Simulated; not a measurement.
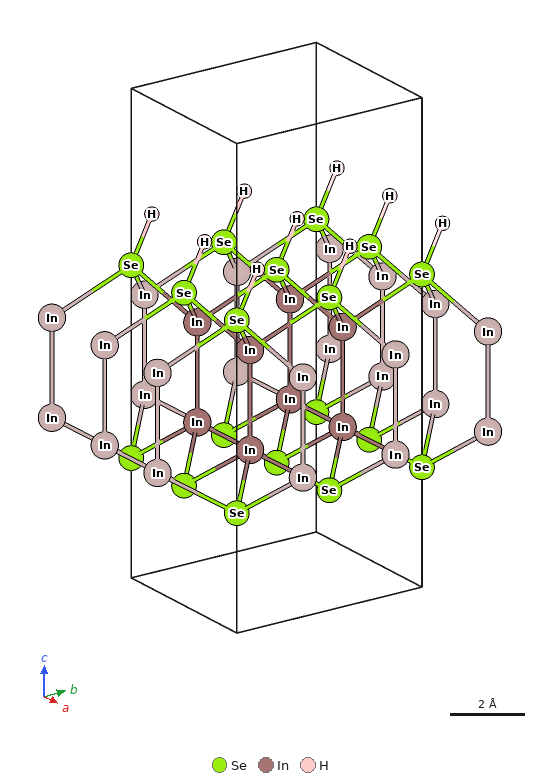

**Figure 1.** The structure as given in the input (ball-and-stick view of the 2 × 2 repeat of the cell, with the vacuum cut short, seen slightly off an axis; neighbours outside the cell are drawn fainter). An atom can appear more than once, as a periodic image.

**Run report: In₂HSe₂, geometry relaxation (part 1 of 3)**

- system: In₂HSe₂ (slab, 5 atoms in the cell)
- method: DFT PBE+D3(BJ), scalar-relativistic, plane waves, PAW, PAW set soft_1, spin-polarised

The structure derives from an entry of the Crystallography Open Database. The input holds or restrains some coordinates. Forces given for the steps count only the free coordinates.

### What the program printed
```
Engine: dft, x86_64-unknown-linux-gnu
Pseudopotentials: kind: paw
Pseudopotential: Se, paw, valence charge 16, recommended cutoff 420 eV (normal), [file]
Pseudopotential: In, paw, valence charge 13, recommended cutoff 420 eV (normal), [file]
Pseudopotential: H, paw, valence charge 1, recommended cutoff 420 eV (normal), [file]
Functional definition: PBE
  parameter kappa = 0.804
  parameter beta = 0.06672455060314922
  exchange = pbe_x(kappa = kappa, mu = beta*pi^2/3)
  correlation = pbe_c(beta = beta)
Crystal: 5 atoms, lattice volume = 293.259 Å³
Basis set: ecut = 420 eV, 5769 PW (Γ), exchange–correlation on 54×54×288 points (8 copies of the dense FFT grid, shifted against one another)
Bands: 36, of which v1, the nominal top of the filled ones, is band 30 counted from 1 (29 counted from 0)
Symmetry: 1 space group operations
k-points: 41 of 81 (time reversal used)
Non-local potential: Se, projectors of the file, l = 0: 2, l = 1: 2, l = 2: 3, l = 3: 1
Non-local potential: In, projectors of the file, l = 0: 2, l = 1: 2, l = 2: 2, l = 3: 1
Non-local potential: H, projectors of the file, l = 0: 2, l = 1: 1
PAW form: soft (Blöchl's): semilocal exchange-correlation on the pseudo side does not see the compensation charge
PAW one-centre angular grid: Se, 590 points (default); XC on 64 Gauss nodes
PAW one-centre angular grid: In, 590 points (default); XC on 64 Gauss nodes
PAW one-centre angular grid: H, 110 points (default); XC on 64 Gauss nodes
Initial density: superposition of atomic densities (neutral atoms: chi_scale 0, normalization atom)
Starting moments: Σ|m| = 1 μB on 1 of 5 sites
Initial wavefunctions: pseudopotential atomic-orbital guess
Functional: x = pbe(κ = 0.804, μ = 0.2195149727645171), c = pbe(β = 0.06672455060314922)
SCF iter   1: F=—  HF=-22150.900976 eV  |F-HF|=—  |Δ(HF+E_count)|=         —  Δρ=1.32e-2 (↑1.01e-2 ↓1.32e-2)  dr2=2.15e0  dr2_m=1.24e-1  M=0.788 μB ∫|m|=0.878 μB  β_m=0.30  ethr=3.10e-3  p=0.000 e·Å  D=4.72e-6 V/Å  ΔV_dip=-0.00 eV  dr2_dipole=2.78e-1  V_vac-E_F(+/−)=4.49/4.50 eV  ⟨swp⟩=8.3  Hψ=14361  notcnv=0
efield: sawtooth ramp at fractional position 0.8312 (placed from the atoms, in the widest stretch of the axis that holds none; the zero of the levels goes with the place), width 0.0400; the density the first Hamiltonian is built on has a dipole p = 0.000 e·Å; the dipole correction subtracts the counter field D = 4.72e-6 V/Å, which shifts the + side's vacuum level by -0.00 eV against the − side's; the planar-averaged density in the ramp window peaks in size at 1.3e-5 e/Å³
preconditioner: auto → LDOS  [metal: Δε(μ)=0.015 eV  Ē_g=13.573 eV  σ=0.050 eV  W_gap=0.17  n_scr=54 (ndim 8)  ℏωp=13.5 eV  f_vac=0.562  D(μ)=2.43/eV (n_scr^D=8)]
spin=Collinear: LDOS preconditioning applied to the charge; magnetization (m = ρ↑ − ρ↓) channel mixes plain (no charge-response kernel on spin).
SCF iter   2: F=—  HF=-22150.903783 eV  |F-HF|=—  |Δ(HF+E_count)|=   2.81e-3  Δρ=1.07e-2 (↑7.19e-3 ↓1.07e-2)  dr2=1.22e0  dr2_m=8.65e-2  M=0.683 μB ∫|m|=0.761 μB  β_m=0.30  ethr=3.10e-3  p=0.013 e·Å  D=7.79e-3 V/Å  ΔV_dip=-0.16 eV  dr2_dipole=1.80e-1  V_vac-E_F(+/−)=4.29/4.45 eV  ⟨swp⟩=2.4  Hψ=4190  notcnv=0  defer=117  κ⁻¹=1.0e0(r=1)
SCF iter   3: F=—  HF=-22150.825112 eV  |F-HF|=—  |Δ(HF+E_count)|=   7.87e-2  Δρ=6.31e-3 (↑4.26e-3 ↓6.31e-3)  dr2=1.66e-1  dr2_m=6.12e-2  M=0.618 μB ∫|m|=0.686 μB  β_m=0.30  ethr=2.06e-3  p=0.050 e·Å  D=3.09e-2 V/Å  ΔV_dip=-0.64 eV  dr2_dipole=2.78e-2  V_vac-E_F(+/−)=3.68/4.33 eV  ⟨swp⟩=2.9  Hψ=4042  notcnv=0  defer=117  κ⁻¹=1.5e-2(r=2)
SCF iter   4: F=—  HF=-22150.874928 eV  |F-HF|=—  |Δ(HF+E_count)|=   4.98e-2  Δρ=4.73e-3 (↑3.49e-3 ↓4.73e-3)  dr2=3.20e-2  dr2_m=4.15e-2  M=0.582 μB ∫|m|=0.641 μB  β_m=0.30  ethr=2.81e-4  p=0.072 e·Å  D=4.42e-2 V/Å  ΔV_dip=-0.92 eV  dr2_dipole=1.58e-3  V_vac-E_F(+/−)=3.45/4.38 eV  ⟨swp⟩=3.5  Hψ=5344  notcnv=0  defer=105  κ⁻¹=4.9e-3(r=3)
SCF iter   5: F=—  HF=-22150.915118 eV  |F-HF|=—  |Δ(HF+E_count)|=   4.02e-2  Δρ=3.92e-3 (↑2.74e-3 ↓3.92e-3)  dr2=2.14e-2  dr2_m=2.70e-2  M=0.550 μB ∫|m|=0.603 μB  β_m=0.30  ethr=5.42e-5  p=0.078 e·Å  D=4.80e-2 V/Å  ΔV_dip=-1.00 eV  dr2_dipole=1.66e-5  V_vac-E_F(+/−)=3.42/4.42 eV  ⟨swp⟩=2.1  Hψ=3869  notcnv=0  defer=105  κ⁻¹=7.1e-4(r=4)
SCF iter   6: F=—  HF=-22150.938074 eV  |F-HF|=—  |Δ(HF+E_count)|=   2.30e-2  Δρ=3.09e-3 (↑2.11e-3 ↓3.09e-3)  dr2=7.97e-3  dr2_m=1.79e-2  M=0.515 μB ∫|m|=0.563 μB  β_m=0.30  ethr=3.62e-5  p=0.082 e·Å  D=5.07e-2 V/Å  ΔV_dip=-1.06 eV  dr2_dipole=3.68e-5  V_vac-E_F(+/−)=3.42/4.48 eV  ⟨swp⟩=2.0  Hψ=3888  notcnv=0  defer=105  κ⁻¹=4.0e-5(r=5)
SCF iter   7: F=—  HF=-22150.952361 eV  |F-HF|=—  |Δ(HF+E_count)|=   1.43e-2  Δρ=2.49e-3 (↑1.81e-3 ↓2.49e-3)  dr2=4.15e-3  dr2_m=1.23e-2  M=0.482 μB ∫|m|=0.526 μB  β_m=0.30  ethr=1.35e-5  p=0.085 e·Å  D=5.26e-2 V/Å  ΔV_dip=-1.10 eV  dr2_dipole=3.16e-4  V_vac-E_F(+/−)=3.40/4.50 eV  ⟨swp⟩=2.0  Hψ=3499  notcnv=0  defer=105  κ⁻¹=3.5e-5(r=6)
SCF iter   8: F=—  HF=-22150.961963 eV  |F-HF|=—  |Δ(HF+E_count)|=   9.60e-3  Δρ=1.84e-3 (↑1.78e-3 ↓1.84e-3)  dr2=5.76e-4  dr2_m=8.78e-3  M=0.446 μB ∫|m|=0.487 μB  β_m=1.20  ethr=7.03e-6  p=0.086 e·Å  D=5.28e-2 V/Å  ΔV_dip=-1.10 eV  dr2_dipole=7.74e-5  V_vac-E_F(+/−)=3.41/4.51 eV  ⟨swp⟩=2.0  Hψ=3872  notcnv=0  defer=105
Mixer restart at iter 8: flushing history
spin-set hold released at iteration 8 (site moments contracting): the magnetisation degrees of freedom join the quasi-Newton model from the next iteration; the mixer history was flushed
SCF iter   9: F=—  HF=-22150.980138 eV  |F-HF|=—  |Δ(HF+E_count)|=   1.82e-2  Δρ=6.61e-4 (↑5.45e-4 ↓6.61e-4)  dr2=3.86e-4  dr2_m=9.52e-4  M=0.367 μB ∫|m|=0.393 μB  β_m=0.36  ethr=9.76e-7  p=0.085 e·Å  D=5.25e-2 V/Å  ΔV_dip=-1.10 eV  dr2_dipole=5.22e-5  V_vac-E_F(+/−)=3.44/4.53 eV  ⟨swp⟩=3.1  Hψ=5635  notcnv=0  defer=105
density mixer auto → msr1: a metal under ldos (density of states about μ 0.50 of a free-electron gas's, 54 screened modes)
SCF iter  10: F=—  HF=-22150.983389 eV  |F-HF|=—  |Δ(HF+E_count)|=   3.25e-3  Δρ=3.36e-4 (↑3.25e-4 ↓3.36e-4)  dr2=2.18e-4  dr2_m=2.72e-4  M=0.326 μB ∫|m|=0.346 μB  β_m=0.68  ethr=6.54e-7  p=0.085 e·Å  D=5.23e-2 V/Å  ΔV_dip=-1.09 eV  dr2_dipole=3.67e-5  V_vac-E_F(+/−)=3.45/4.55 eV  ⟨swp⟩=3.0  Hψ=5052  notcnv=0  defer=105
SCF iter  11: F=—  HF=-22150.986220 eV  |F-HF|=—  |Δ(HF+E_count)|=   2.83e-3  Δρ=1.89e-4 (↑1.89e-4 ↓1.89e-4)  dr2=3.03e-5  dr2_m=9.21e-5  M=0.253 μB ∫|m|=0.265 μB  β_m=0.84  ethr=3.69e-7  p=0.083 e·Å  D=5.15e-2 V/Å  ΔV_dip=-1.08 eV  dr2_dipole=4.43e-6  V_vac-E_F(+/−)=3.48/4.55 eV  ⟨swp⟩=3.0  Hψ=5175  notcnv=0  defer=105
SCF iter  12: F=—  HF=-22150.987084 eV  |F-HF|=—  |Δ(HF+E_count)|=   8.64e-4  Δρ=1.40e-4 (↑1.36e-4 ↓1.40e-4)  dr2=4.09e-5  dr2_m=4.92e-5  M=0.193 μB ∫|m|=0.202 μB  β_m=0.92  ethr=2.65e-8  p=0.083 e·Å  D=5.12e-2 V/Å  ΔV_dip=-1.07 eV  dr2_dipole=1.77e-6  V_vac-E_F(+/−)=3.49/4.56 eV  ⟨swp⟩=24.0  Hψ=36938  notcnv=0
SCF iter  13: F=—  HF=-22150.987379 eV  |F-HF|=—  |Δ(HF+E_count)|=   2.96e-4  Δρ=1.04e-4 (↑1.04e-4 ↓1.01e-4)  dr2=3.34e-5  dr2_m=2.66e-5  M=0.165 μB ∫|m|=0.173 μB  β_m=0.96  ethr=5.14e-8  p=0.083 e·Å  D=5.12e-2 V/Å  ΔV_dip=-1.07 eV  dr2_dipole=2.37e-6  V_vac-E_F(+/−)=3.49/4.56 eV  ⟨swp⟩=3.0  Hψ=4942  notcnv=0
SCF iter  14: F=—  HF=-22150.987688 eV  |F-HF|=—  |Δ(HF+E_count)|=   3.09e-4  Δρ=5.78e-5 (↑5.23e-5 ↓5.78e-5)  dr2=3.37e-5  dr2_m=6.39e-6  M=0.113 μB ∫|m|=0.118 μB  β_m=0.98  ethr=5.14e-8  p=0.083 e·Å  D=5.11e-2 V/Å  ΔV_dip=-1.07 eV  dr2_dipole=3.97e-6  V_vac-E_F(+/−)=3.49/4.56 eV  ⟨swp⟩=3.0  Hψ=5405  notcnv=0
SCF iter  15: F=—  HF=-22150.987757 eV  |F-HF|=—  |Δ(HF+E_count)|=   6.86e-5  Δρ=3.52e-5 (↑3.52e-5 ↓3.05e-5)  dr2=1.05e-5  dr2_m=2.19e-6  M=0.085 μB ∫|m|=0.089 μB  β_m=0.89  ethr=2.65e-8  p=0.083 e·Å  D=5.11e-2 V/Å  ΔV_dip=-1.07 eV  dr2_dipole=1.42e-6  V_vac-E_F(+/−)=3.49/4.56 eV  ⟨swp⟩=14.4  Hψ=26092  notcnv=0
SCF iter  16: F=—  HF=-22150.987789 eV  |F-HF|=—  |Δ(HF+E_count)|=   3.23e-5  Δρ=1.99e-5 (↑1.79e-5 ↓1.99e-5)  dr2=1.50e-6  dr2_m=7.87e-7  M=0.058 μB ∫|m|=0.061 μB  β_m=0.92  ethr=1.78e-8  p=0.083 e·Å  D=5.10e-2 V/Å  ΔV_dip=-1.07 eV  dr2_dipole=1.59e-8  V_vac-E_F(+/−)=3.49/4.56 eV  ⟨swp⟩=14.9  Hψ=29449  notcnv=0
SCF iter  17: F=—  HF=-22150.987799 eV  |F-HF|=—  |Δ(HF+E_count)|=   9.89e-6  Δρ=1.40e-5 (↑1.29e-5 ↓1.40e-5)  dr2=6.50e-7  dr2_m=4.27e-7  M=0.045 μB ∫|m|=0.047 μB  β_m=0.96  ethr=2.54e-9  p=0.083 e·Å  D=5.10e-2 V/Å  ΔV_dip=-1.07 eV  dr2_dipole=1.82e-8  V_vac-E_F(+/−)=3.49/4.56 eV  ⟨swp⟩=13.7  Hψ=27665  notcnv=0
SCF iter  18: F=—  HF=-22150.987804 eV  |F-HF|=—  |Δ(HF+E_count)|=   4.78e-6  Δρ=1.09e-5 (↑1.02e-5 ↓1.09e-5)  dr2=4.86e-7  dr2_m=2.51e-7  M=0.037 μB ∫|m|=0.038 μB  β_m=0.98  ethr=1.10e-9  p=0.083 e·Å  D=5.10e-2 V/Å  ΔV_dip=-1.07 eV  dr2_dipole=5.20e-8  V_vac-E_F(+/−)=3.49/4.56 eV  ⟨swp⟩=12.7  Hψ=26942  notcnv=0
SCF iter  19: F=—  HF=-22150.987809 eV  |F-HF|=—  |Δ(HF+E_count)|=   5.34e-6  Δρ=5.93e-6 (↑5.78e-6 ↓5.93e-6)  dr2=3.17e-7  dr2_m=7.33e-8  M=0.022 μB ∫|m|=0.023 μB  β_m=0.99  ethr=8.23e-10  p=0.083 e·Å  D=5.10e-2 V/Å  ΔV_dip=-1.07 eV  dr2_dipole=6.19e-8  V_vac-E_F(+/−)=3.50/4.56 eV  ⟨swp⟩=13.9  Hψ=27861  notcnv=0
SCF iter  20: F=—  HF=-22150.987811 eV  |F-HF|=—  |Δ(HF+E_count)|=   2.12e-6  Δρ=3.09e-6 (↑3.09e-6 ↓2.94e-6)  dr2=1.31e-7  dr2_m=1.57e-8  M=0.010 μB ∫|m|=0.010 μB  β_m=0.93  ethr=5.37e-10  p=0.083 e·Å  D=5.10e-2 V/Å  ΔV_dip=-1.07 eV  dr2_dipole=4.40e-8  V_vac-E_F(+/−)=3.50/4.56 eV  ⟨swp⟩=13.3  Hψ=27246  notcnv=0
SCF iter  21: F=-22150.987811 eV  HF=-22150.987811 eV  |F-HF|=4.51e-8  |Δ(HF+E_count)|=   3.98e-7  Δρ=1.65e-6 (↑1.65e-6 ↓1.56e-6)  dr2=4.56e-8  dr2_m=4.52e-9  M=0.004 μB ∫|m|=0.004 μB  ethr=2.22e-10  p=0.083 e·Å  D=5.10e-2 V/Å  ΔV_dip=-1.07 eV  dr2_dipole=1.38e-8  V_vac-E_F(+/−)=3.50/4.56 eV  ⟨swp⟩=12.5  Hψ=23278  notcnv=0
WARN: the starting moments were not kept: the SCF closed with an absolute magnetisation of 4.2e-3 μB, where they sum to 1 μB in size (1 site). That is at most 0.1 of that sum. Measured as dr2_m measures the in/out step, that magnetisation stands 1.1e-6 eV from none, at or under the dr2_threshold of 1.6e-5 eV: it is no larger than a step whose dr2_m would equal this threshold. The system may hold no moment; this SCF shows only that its start led to no more than that. To try another start: raise the starting moments (crystal.atoms[].spin, magnetization.per_species, magnetization.initial_magnetization, or on a non-collinear deck that types none of these the spinor_matrix: blocks that start its atoms; where the total moment is fixed, keep their sum and leave initial_magnetization as it is; typed ones take the place of any that the run laid by itself, positive ones on a crystal's lanthanoids without a Hubbard term where scf.initial_density.shell_occupations: [] is typed) or, if the notice of its spin-set hold's release reads "site moments contracting" or "site moments show no strong build", lengthen the hold (scf.mixing.spin_hold: { on: { confirm: 4 } }). Each may lead to a state that holds a moment. A second SCF, from the converged charge density, with the starting moments and any scf.initial_density.shell_occupations laid on it anew, would have followed, and was not run: the deck does not ask for one (magnetization.retry_lost_moments is false, the default). To let it run, set magnetization.retry_lost_moments: true and run the deck again, where that key's refused combinations let it; where memory then withholds it, that run's warning says so.
SCF 1 converged in 21 iterations: F = -22150.987811 eV  dr2 = 4.56e-8
  Residual-converged pass: ⟨swp⟩=1.0  Hψ=3283  notcnv=0  max |occ|·‖R‖ = 7.0e-9 eV (tolerance 1.0e-8 eV)  dr2=4.56e-8  dr2_m=4.52e-9  dr2_onsite=4.17e-9  max |Δocc| = 1.6e-10
  greatest PAW one-centre occupation: 1.000 electrons in one spin orbital (limit 2), on the Se atom at site 3 (counted from 0), in its partial waves of l = 2
relax step   1: F+E_penalty+E_count = -22150.98781141 eV  Δ(F+E_penalty+E_count) = +0.000e0 eV  max|allowed force component| = 2.291e-1 eV/Å  Δτ_max = 0.0000 Å  (21 SCF iters, dr2 threshold 1.56e-5 eV, accepted)
Initial density: handed on by an earlier stage of this run
Starting moments: Σ|m| = 1 μB on 1 of 5 sites; this step starts from the density that it was given
Initial wavefunctions: those handed on with the density
iter 1 solved again at ethr=2.20e-6 eV; its pass at ethr=3.10e-3 eV (dr2=1.30e-3 eV) is discarded
```

The PBE+D3(BJ) relaxation behind this (5 atoms in its input) took 5.2 min of wall time on 2 threads of Intel Xeon Platinum 8488C (Sapphire Rapids), with a peak memory of 1 GiB. Launch command: `dft run input.yaml --threads 2 --pin off --max-ram 6144MiB --backend cpu --events-out ev --progress --plain --runs-dir out`. The host was shared, and the program was a development build.
